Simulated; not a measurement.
# How WS₂ refracts light

Tungstenite (WS₂) in the hexagonal space group P6₃/mmc, with a = 3.153 Å and c = 12.323 Å. The response was computed with PBE, from independent transitions between the bands, on a mesh of 12 × 12 × 3 k-points with the bands interpolated in between, with Gaussian lines of 0.17 eV full width. The curves follow from the dielectric function for the field along the optic axis.

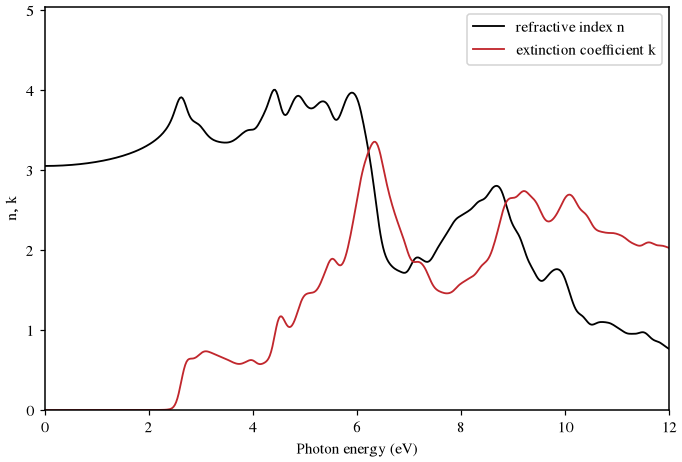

Far below the gap n is 3.05, and at 1 eV it has grown to 3.10. The smallest vertical gap is 1.84 eV. k, which sets how fast the wave dies away, is largest at 6.3 eV (3.36).

Local fields are left out. The smallest gap of all, 0.98 eV, is indirect; the weak absorption that sets in there needs phonons and is missing here. Two errors of the gap work against each other: PBE as a rule makes it too small, and leaving out spin–orbit coupling, which is sizeable for W, as a rule makes it too large.

The run (SCF, optical response and bands, PBE, WS2, 6 atoms, k-mesh 8×8×2, cutoff 420 eV, dense mesh 12×12×3) took 65 s on 4 threads of Intel Xeon at 2.50GHz (Skylake/Cascade Lake), shared host.
